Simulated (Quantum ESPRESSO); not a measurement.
# CaF2 (Fm-3m): a volume series of phonon spectra, part 5 of 8

Which modes of CaF2 drive its thermal expansion?

Measurements to reproduce:
- heat capacity C_P per formula unit 68.7 J/mol/K near room temperature (given in “High-Throughput Prediction of Finite-Temperature Properties using the Quasi-Harmonic Approximation”, 2016, arXiv:1603.06924)

Quantum ESPRESSO 7.5; DFT LDA, scalar-relativistic, plane waves, GBRV ultrasoft pseudopotentials.

So far. Step 4 (Self-consistent run): On a basis chosen for the relaxed cell the pressure is -0.009 GPa, small enough for phonons. Step 5 (Born charges and dielectric tensor): The Born charges sum to zero within 0.0088 e; the rest is removed before use. Acoustic frequencies in this log differ from zero by the error of the sum rule, which ph.x does not impose.

## 6. Forces on a displaced cell

System of this step: CaF2. It takes space group Imm2 (No. 44, orthorhombic). Conventional cell: a = 7.532 Å, b = 10.652 Å, c = 7.532 Å, α = 90.00°, β = 90.00°, γ = 90.00°. Ca has 8 F at 2.29 to 2.32 Å nearest. Ca has 8 F at 2.31 Å nearest. Nearest to Ca lie 8 F at 2.31 Å. Nearest to F lie 4 Ca at 2.29 to 2.31 Å. Farther neighbours and most contacts between anions are not listed.

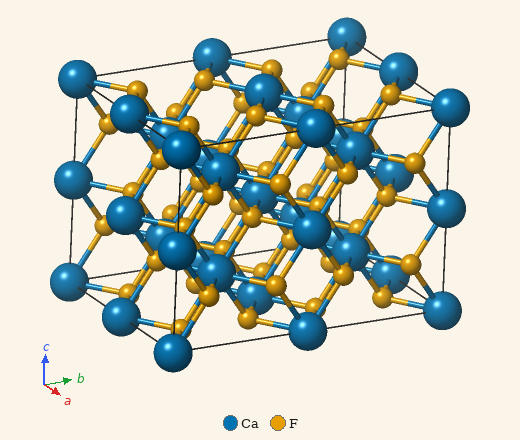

The cell of this step (calcium blue, fluorine orange). Some periodic images of atoms are drawn too.

Input file disp-00001.in:

```
&control
   calculation = 'scf'
   prefix = 'x'
   outdir = './tmp'
   pseudo_dir = './pseudo'
   tprnfor = .true.
   disk_io = 'none'
/
&system
   ibrav = 0
   nat = 24
   ntyp = 2
   ecutwfc = 45.0
   ecutrho = 270.0
   occupations = 'fixed'
   nbnd = 98
/
&electrons
   conv_thr = 1.0d-11
   mixing_beta = 0.7
   electron_maxstep = 100
/
ATOMIC_SPECIES
 Ca     40.0780  Ca.upf
 F      18.9984  F.upf
CELL_PARAMETERS angstrom
     0.000000000    5.326067256    5.326067256
     5.326067256    0.000000000    5.326067256
     5.326067256    5.326067256    0.000000000
ATOMIC_POSITIONS crystal
 Ca     0.002655268   0.000000000   0.000000000
 Ca     0.500000000   0.000000000   0.000000000
 Ca     0.000000000   0.500000000   0.000000000
 Ca     0.500000000   0.500000000   0.000000000
 Ca     0.000000000   0.000000000   0.500000000
 Ca     0.500000000   0.000000000   0.500000000
 Ca     0.000000000   0.500000000   0.500000000
 Ca     0.500000000   0.500000000   0.500000000
 F      0.125000000   0.125000000   0.125000000
 F      0.625000000   0.125000000   0.125000000
 F      0.125000000   0.625000000   0.125000000
 F      0.625000000   0.625000000   0.125000000
 F      0.125000000   0.125000000   0.625000000
 F      0.625000000   0.125000000   0.625000000
 F      0.125000000   0.625000000   0.625000000
 F      0.625000000   0.625000000   0.625000000
 F      0.375000000   0.375000000   0.375000000
 F      0.875000000   0.375000000   0.375000000
 F      0.375000000   0.875000000   0.375000000
 F      0.875000000   0.875000000   0.375000000
 F      0.375000000   0.375000000   0.875000000
 F      0.875000000   0.375000000   0.875000000
 F      0.375000000   0.875000000   0.875000000
 F      0.875000000   0.875000000   0.875000000
K_POINTS automatic
 3 3 3 0 0 0
```

Run with:

```sh
$ OMP_NUM_THREADS=1 mpirun -n 4 pw.x -nk 4 -in disp-00001.in > disp-00001.out
```

What it wrote:

```text
[banner, memory and clock lines left out]
Program PWSCF v.7.5

     Message from routine setup:
     using ibrav=0 with symmetry is DISCOURAGED, use correct ibrav instead

     G-vector sticks info

     bravais-lattice index     =            0
     lattice parameter (alat)  =      14.2338  a.u.
     unit-cell volume          =    2039.1376 (a.u.)^3
     number of atoms/cell      =           24
     number of atomic types    =            2
     number of electrons       =       192.00
     number of Kohn-Sham states=           98
     kinetic-energy cutoff     =      45.0000  Ry
     charge density cutoff     =     270.0000  Ry
     scf convergence threshold =      1.0E-11
     mixing beta               =       0.7000
     number of iterations used =            8  plain     mixing
     Exchange-correlation=  SLA  PZ   NOGX NOGC
                           (   1   1   0   0   0   0   0)

     celldm(1)=  14.233789  celldm(2)=   0.000000  celldm(3)=   0.000000
     celldm(4)=   0.000000  celldm(5)=   0.000000  celldm(6)=   0.000000

     crystal axes: (cart. coord. in units of alat)
               a(1) = (   0.000000   0.707107   0.707107 )
               a(2) = (   0.707107   0.000000   0.707107 )
               a(3) = (   0.707107   0.707107   0.000000 )

     reciprocal axes: (cart. coord. in units 2 pi/alat)
               b(1) = ( -0.707107  0.707107  0.707107 )
               b(2) = (  0.707107 -0.707107  0.707107 )
               b(3) = (  0.707107  0.707107 -0.707107 )

     PseudoPot. # 1 for Ca read from file:
     ./pseudo/Ca.upf
     Pseudo is Ultrasoft + core correction, Zval = 10.0
     Using radial grid of  845 points,  6 beta functions with:
                l(1) =   0
                l(2) =   0
                l(3) =   1
                l(4) =   1
                l(5) =   2
                l(6) =   2
     Q(r) pseudized with  8 coefficients,  rinner =    1.500   1.500   1.500
                                                       1.500   1.500

     PseudoPot. # 2 for F  read from file:
     ./pseudo/F.upf
     Pseudo is Ultrasoft, Zval =  7.0
     Using radial grid of  799 points,  4 beta functions with:
                l(1) =   0
                l(2) =   0
                l(3) =   1
                l(4) =   1
     Q(r) pseudized with  8 coefficients,  rinner =    0.950   0.950   0.950

     atomic species   valence    mass     pseudopotential
     Ca               10.00    40.07800     Ca( 1.00)
     F                 7.00    18.99840     F ( 1.00)

      4 Sym. Ops. (no inversion) found

   Cartesian axes

     site n.     atom                  positions (alat units)
         1        Ca     tau(   1) = (   0.0000000   0.0018776   0.0018776  )
         2        Ca     tau(   2) = (   0.0000000   0.3535534   0.3535534  )
         3        Ca     tau(   3) = (   0.3535534   0.0000000   0.3535534  )
         4        Ca     tau(   4) = (   0.3535534   0.3535534   0.7071068  )
         5        Ca     tau(   5) = (   0.3535534   0.3535534   0.0000000  )
         6        Ca     tau(   6) = (   0.3535534   0.7071068   0.3535534  )
         7        Ca     tau(   7) = (   0.7071068   0.3535534   0.3535534  )
         8        Ca     tau(   8) = (   0.7071068   0.7071068   0.7071068  )
         9        F      tau(   9) = (   0.1767767   0.1767767   0.1767767  )
        10        F      tau(  10) = (   0.1767767   0.5303301   0.5303301  )
        11        F      tau(  11) = (   0.5303301   0.1767767   0.5303301  )
        12        F      tau(  12) = (   0.5303301   0.5303301   0.8838835  )
        13        F      tau(  13) = (   0.5303301   0.5303301   0.1767767  )
        14        F      tau(  14) = (   0.5303301   0.8838835   0.5303301  )
        15        F      tau(  15) = (   0.8838835   0.5303301   0.5303301  )
        16        F      tau(  16) = (   0.8838835   0.8838835   0.8838835  )
        17        F      tau(  17) = (   0.5303301   0.5303301   0.5303301  )
        18        F      tau(  18) = (   0.5303301   0.8838835   0.8838835  )
        19        F      tau(  19) = (   0.8838835   0.5303301   0.8838835  )
        20        F      tau(  20) = (   0.8838835   0.8838835   1.2374369  )
        21        F      tau(  21) = (   0.8838835   0.8838835   0.5303301  )
        22        F      tau(  22) = (   0.8838835   1.2374369   0.8838835  )
        23        F      tau(  23) = (   1.2374369   0.8838835   0.8838835  )
        24        F      tau(  24) = (   1.2374369   1.2374369   1.2374369  )

     number of k points=     8
                       cart. coord. in units 2pi/alat
        k(    1) = (   0.0000000   0.0000000   0.0000000), wk =   0.0740741
        k(    2) = (   0.2357023   0.2357023  -0.2357023), wk =   0.2962963
        k(    3) = (   0.4714045   0.0000000  -0.0000000), wk =   0.1481481
        k(    4) = (  -0.0000000  -0.4714045   0.4714045), wk =   0.1481481
        k(    5) = (   0.2357023   0.2357023   0.2357023), wk =   0.2962963
        k(    6) = (  -0.0000000   0.4714045   0.0000000), wk =   0.2962963
        k(    7) = (  -0.4714045  -0.0000000  -0.4714045), wk =   0.5925926
        k(    8) = (   0.0000000   0.4714045   0.4714045), wk =   0.1481481

     Dense  grid:   153133 G-vectors     FFT dimensions: (  75,  75,  75)

     Smooth grid:    83227 G-vectors     FFT dimensions: (  64,  64,  64)

     Check: negative core charge=   -0.000002

     Initial potential from superposition of free atoms

     starting charge     191.9622, renormalised to     192.0000
     Starting wfcs are  144 randomized atomic wfcs

     per-process dynamical memory:   163.1 Mb

     Self-consistent Calculation

     iteration #  1     ecut=    45.00 Ry     beta= 0.70
     Davidson diagonalization with overlap
     ethr =  1.00E-02,  avg # of iterations =  2.0

     total energy              =   -1379.68535559 Ry
     estimated scf accuracy    <       2.39769754 Ry

     iteration #  2     ecut=    45.00 Ry     beta= 0.70
     Davidson diagonalization with overlap
     ethr =  1.25E-03,  avg # of iterations =  3.0

     total energy              =   -1380.28166843 Ry
     estimated scf accuracy    <       2.45020779 Ry

     iteration #  3     ecut=    45.00 Ry     beta= 0.70
     Davidson diagonalization with overlap
     ethr =  1.25E-03,  avg # of iterations =  2.0

     total energy              =   -1380.74365355 Ry
     estimated scf accuracy    <       0.01203049 Ry

     iteration #  4     ecut=    45.00 Ry     beta= 0.70
     Davidson diagonalization with overlap
     ethr =  6.27E-06,  avg # of iterations =  6.2

     total energy              =   -1380.75341416 Ry
     estimated scf accuracy    <       0.01948971 Ry

     iteration #  5     ecut=    45.00 Ry     beta= 0.70
     Davidson diagonalization with overlap
     ethr =  6.27E-06,  avg # of iterations =  2.0

     total energy              =   -1380.75441544 Ry
     estimated scf accuracy    <       0.00223924 Ry

     iteration #  6     ecut=    45.00 Ry     beta= 0.70
     Davidson diagonalization with overlap
     ethr =  1.17E-06,  avg # of iterations =  2.4

     total energy              =   -1380.75481040 Ry
     estimated scf accuracy    <       0.00008454 Ry

     iteration #  7     ecut=    45.00 Ry     beta= 0.70
     Davidson diagonalization with overlap
     ethr =  4.40E-08,  avg # of iterations =  4.0

     total energy              =   -1380.75484047 Ry
     estimated scf accuracy    <       0.00000360 Ry

     iteration #  8     ecut=    45.00 Ry     beta= 0.70
     Davidson diagonalization with overlap
     ethr =  1.87E-09,  avg # of iterations =  3.9

     total energy              =   -1380.75484209 Ry
     estimated scf accuracy    <       0.00000072 Ry

     iteration #  9     ecut=    45.00 Ry     beta= 0.70
     Davidson diagonalization with overlap
     ethr =  3.76E-10,  avg # of iterations =  1.9

     total energy              =   -1380.75484201 Ry
     estimated scf accuracy    <       0.00000044 Ry

     iteration # 10     ecut=    45.00 Ry     beta= 0.70
     Davidson diagonalization with overlap
     ethr =  2.30E-10,  avg # of iterations =  2.0

     total energy              =   -1380.75484168 Ry
     estimated scf accuracy    <       0.00000013 Ry

     iteration # 11     ecut=    45.00 Ry     beta= 0.70
     Davidson diagonalization with overlap
     ethr =  7.03E-11,  avg # of iterations =  2.0

     total energy              =   -1380.75484170 Ry
     estimated scf accuracy    <          3.5E-09 Ry

     iteration # 12     ecut=    45.00 Ry     beta= 0.70
     Davidson diagonalization with overlap
     ethr =  1.81E-12,  avg # of iterations =  3.5

     total energy              =   -1380.75484170 Ry
     estimated scf accuracy    <          3.8E-11 Ry

     iteration # 13     ecut=    45.00 Ry     beta= 0.70
     Davidson diagonalization with overlap
     ethr =  1.00E-13,  avg # of iterations =  2.6

     total energy              =   -1380.75484170 Ry
     estimated scf accuracy    <          5.1E-11 Ry

     iteration # 14     ecut=    45.00 Ry     beta= 0.70
     Davidson diagonalization with overlap
     ethr =  1.00E-13,  avg # of iterations =  1.0

     total energy              =   -1380.75484170 Ry
     estimated scf accuracy    <          1.4E-11 Ry

     iteration # 15     ecut=    45.00 Ry     beta= 0.70
     Davidson diagonalization with overlap
     ethr =  1.00E-13,  avg # of iterations =  1.0

     End of self-consistent calculation

          k = 0.0000 0.0000 0.0000 ( 10417 PWs)   bands (ev):

   -31.4640 -31.4083 -31.4083 -31.4083 -31.4081 -31.3900 -31.3900 -31.3898
   -16.4849 -16.4840 -16.4831 -16.2379 -16.2370 -16.2352 -16.2352 -16.0347
   -15.6318 -15.6318 -15.6315 -15.6307 -15.4872 -15.4870 -15.4866 -15.0966
   -12.8033 -12.8032 -12.8032 -12.8031 -12.8031 -12.8031 -12.7087 -12.7086
   -12.7086 -12.7086 -12.7086 -12.7085 -12.7084 -12.7084 -12.6461 -12.6461
   -12.6461 -12.0152 -12.0152 -12.0150 -12.0150 -11.7861 -11.7860 -11.7860
     0.6352   0.6353   0.6355   1.2852   1.2852   1.2853   1.9139   1.9164
     1.9177   1.9179   1.9199   1.9210   1.9527   1.9537   1.9537   1.9544
     1.9557   1.9564   1.9570   1.9602   2.2838   2.2851   2.2857   2.2858
     2.3346   2.3347   2.3353   2.3362   2.8035   2.8037   2.8038   2.8038
     2.8039   2.8039   2.8040   2.8043   3.2826   3.2841   3.2841   3.2844
     3.2847   3.2847   3.4331   3.4333   3.4340   3.7051   3.7051   3.7058
    11.0603  11.7759

          k = 0.2357 0.2357-0.2357 ( 10399 PWs)   bands (ev):

   -31.4501 -31.4223 -31.4039 -31.4038 -31.4035 -31.3947 -31.3946 -31.3943
   -16.3688 -16.3670 -16.3659 -16.2330 -16.2126 -16.2117 -16.2085 -16.1214
   -15.7284 -15.7263 -15.7248 -15.6242 -15.6219 -15.6204 -15.4573 -15.1907
   -12.7799 -12.7798 -12.7798 -12.7326 -12.7325 -12.7325 -12.6932 -12.6932
[...]
11.7640  12.0112

          k = 0.4714 0.0000-0.0000 ( 10382 PWs)   bands (ev):

[...]
12.0264  12.0320

          k =-0.0000-0.4714 0.4714 ( 10395 PWs)   bands (ev):

[...]
12.2047  12.2614

          k = 0.2357 0.2357 0.2357 ( 10399 PWs)   bands (ev):

[...]
11.7639  12.0124

          k =-0.0000 0.4714 0.0000 ( 10382 PWs)   bands (ev):

[...]
12.0280  12.0319

          k =-0.4714-0.0000-0.4714 ( 10395 PWs)   bands (ev):

[...]
12.2068  12.2613

          k = 0.0000 0.4714 0.4714 ( 10395 PWs)   bands (ev):

[...]
-12.6505 -12.6504 -12.6186 -12.5198 -12.5195 -12.3840 -12.3555 -12.3314
   -12.3312 -12.2124 -12.2121 -12.1749 -12.1748 -12.1427 -12.1220 -12.1218
     1.1460   1.3665   1.3668   1.4021   1.4066   1.4125   1.4317   1.4326
     1.5463   1.5470   1.5998   1.6001   1.6151   1.6153   1.7417   1.7739
     1.9781   1.9788   2.0309   2.0573   2.0609   2.1808   2.3903   2.3987
     2.4135   2.4237   2.5310   2.6099   2.6107   2.7368   2.8979   2.9028
     2.9197   3.0138   3.0152   3.1315   3.2725   3.2741   3.3003   3.3036
     3.3341   3.3359   3.3792   3.3795   3.4258   3.4336   3.4734   3.5287
    12.2097  12.2600

     highest occupied, lowest unoccupied level (ev):     3.7058   11.0603

!    total energy              =   -1380.75484170 Ry
     estimated scf accuracy    <          4.4E-13 Ry

     The total energy is the sum of the following terms:
     one-electron contribution =    -508.70101434 Ry
     hartree contribution      =     355.38181858 Ry
     xc contribution           =    -242.51328078 Ry
     ewald contribution        =    -984.92236515 Ry

     convergence has been achieved in  15 iterations

     Forces acting on atoms (cartesian axes, Ry/au):

     atom    1 type  1   force =    -0.00000000   -0.00497822   -0.00497822
     atom    2 type  1   force =    -0.00000000    0.00164017    0.00164017
     atom    3 type  1   force =     0.00088785   -0.00057991    0.00075218
     atom    4 type  1   force =    -0.00088785    0.00075218   -0.00057991
     atom    5 type  1   force =     0.00088785    0.00075218   -0.00057991
     atom    6 type  1   force =    -0.00088785   -0.00057991    0.00075218
     atom    7 type  1   force =    -0.00000000   -0.00013557   -0.00013557
     atom    8 type  1   force =    -0.00000000    0.00005897    0.00005897
     atom    9 type  2   force =     0.00032467    0.00066314    0.00066314
     atom   10 type  2   force =    -0.00022648    0.00056360    0.00056360
     atom   11 type  2   force =     0.00000103    0.00033523    0.00034141
     atom   12 type  2   force =     0.00000221   -0.00018597   -0.00018267
     atom   13 type  2   force =     0.00000103    0.00034141    0.00033523
     atom   14 type  2   force =     0.00000221   -0.00018267   -0.00018597
     atom   15 type  2   force =    -0.00018340    0.00000130    0.00000130
     atom   16 type  2   force =     0.00018554   -0.00000098   -0.00000098
     atom   17 type  2   force =     0.00018340    0.00000130    0.00000130
     atom   18 type  2   force =    -0.00018554   -0.00000098   -0.00000098
     atom   19 type  2   force =    -0.00000221   -0.00018597   -0.00018267
     atom   20 type  2   force =    -0.00000103    0.00033523    0.00034141
     atom   21 type  2   force =    -0.00000221   -0.00018267   -0.00018597
     atom   22 type  2   force =    -0.00000103    0.00034141    0.00033523
     atom   23 type  2   force =    -0.00032467    0.00066314    0.00066314
     atom   24 type  2   force =     0.00022648    0.00056360    0.00056360

     Total force =     0.008150     Total SCF correction =     0.000000
     Message from routine punch:
     Nothing written, as per user request (disk_io='none')
```

The job ended after 77 s (4 MPI ranks of Arm Neoverse V2, shared host).

This step gave:

| Quantity | Value |
| --- | --- |
| gap on the k-mesh | 7.354 eV |

Force by atom:

| atom | x (eV/Å) | y (eV/Å) | z (eV/Å) | size |
| --- | --- | --- | --- | --- |
| Ca1 | 0.000 | -0.128 | -0.128 | 0.181 |
| Ca2 | 0.000 | 0.042 | 0.042 | 0.060 |
| Ca3 | 0.023 | -0.015 | 0.019 | 0.033 |
| Ca4 | -0.023 | 0.019 | -0.015 | 0.033 |
| Ca5 | 0.023 | 0.019 | -0.015 | 0.033 |
| Ca6 | -0.023 | -0.015 | 0.019 | 0.033 |
| Ca7 | 0.000 | -0.003 | -0.003 | 0.005 |
| Ca8 | 0.000 | 0.002 | 0.002 | 0.002 |
| F9 | 0.008 | 0.017 | 0.017 | 0.026 |
| F10 | -0.006 | 0.014 | 0.014 | 0.021 |
| F11 | 0.000 | 0.009 | 0.009 | 0.012 |
| F12 | 0.000 | -0.005 | -0.005 | 0.007 |
| F13 | 0.000 | 0.009 | 0.009 | 0.012 |
| F14 | 0.000 | -0.005 | -0.005 | 0.007 |
| F15 | -0.005 | 0.000 | 0.000 | 0.005 |
| F16 | 0.005 | 0.000 | 0.000 | 0.005 |
| F17 | 0.005 | 0.000 | 0.000 | 0.005 |
| F18 | -0.005 | 0.000 | 0.000 | 0.005 |
| F19 | 0.000 | -0.005 | -0.005 | 0.007 |
| F20 | 0.000 | 0.009 | 0.009 | 0.012 |
| F21 | 0.000 | -0.005 | -0.005 | 0.007 |
| F22 | 0.000 | 0.009 | 0.009 | 0.012 |
| F23 | -0.008 | 0.017 | 0.017 | 0.026 |
| F24 | 0.006 | 0.014 | 0.014 | 0.021 |

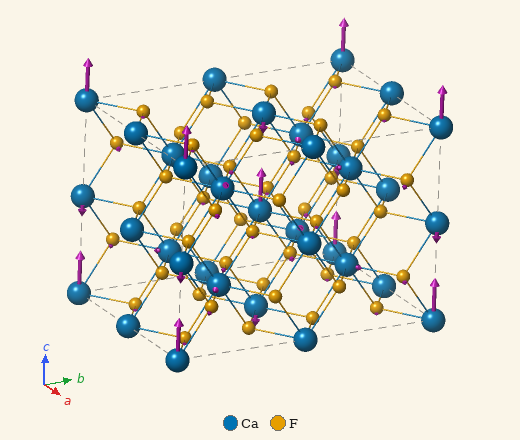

Force as arrows, the longest 0.181 eV/Å. Some periodic images of atoms are drawn too.

At this level the gap is 7.35 eV on the k-mesh of the self-consistent run, which can miss the band edges.

## 7. A displaced supercell

One atom (for the harmonic constants) or a pair of atoms (for the cubic ones) is moved by a few hundredths of an ångström; the forces on all atoms give a column of force constants. The threshold is tight because the forces are small.

disp-00002.in, as its differences from disp-00001.in of step 6:

```diff
@@ -30,3 +30,3 @@
 ATOMIC_POSITIONS crystal
- Ca     0.002655268   0.000000000   0.000000000
+ Ca     0.000000000   0.000000000   0.000000000
  Ca     0.500000000   0.000000000   0.000000000
@@ -38,3 +38,3 @@
  Ca     0.500000000   0.500000000   0.500000000
- F      0.125000000   0.125000000   0.125000000
+ F      0.127655268   0.125000000   0.125000000
  F      0.625000000   0.125000000   0.125000000
```

Run with:

```sh
$ OMP_NUM_THREADS=1 mpirun -n 4 pw.x -nk 4 -in disp-00002.in > disp-00002.out
```

What it wrote:

```text
[banner, memory and clock lines left out]
Program PWSCF v.7.5

     Message from routine setup:
     using ibrav=0 with symmetry is DISCOURAGED, use correct ibrav instead

     G-vector sticks info

     bravais-lattice index     =            0
     lattice parameter (alat)  =      14.2338  a.u.
     unit-cell volume          =    2039.1376 (a.u.)^3
     number of atoms/cell      =           24
     number of atomic types    =            2
     number of electrons       =       192.00
[...]
atom    1 type  1   force =     0.00022398    0.00056676    0.00056676
     atom    2 type  1   force =    -0.00032694    0.00065956    0.00065956
     atom    3 type  1   force =     0.00000064    0.00033722    0.00033933
[...]
atom   23 type  2   force =     0.00000605   -0.00019293   -0.00019293
     atom   24 type  2   force =    -0.00000705    0.00032574    0.00032574

     Total force =     0.005291     Total SCF correction =     0.000000
     Message from routine punch:
     Nothing written, as per user request (disk_io='none')
[key lines of the parts left out:]
!    total energy              =   -1380.75488758 Ry
convergence has been achieved in  15 iterations
```

Run time: 1.9 min. Hardware: 4 MPI ranks; 7.5 min of CPU time.

(Continued in part 6 of 8.)

[Logs are printed without paths, hosts, clocks, repeated set-up lines and the standing remarks that a program may print on its own settings, such as how far it seeks lower states.]

[Hosts, paths, dates, database ids (printed as entryN), source tags and the programs' standing remarks are cut or masked in the printed files.]

[A step with changed settings may run another functional than the one named; its input shows which.]

[Of the runs on displaced cells, only some may be shown.]
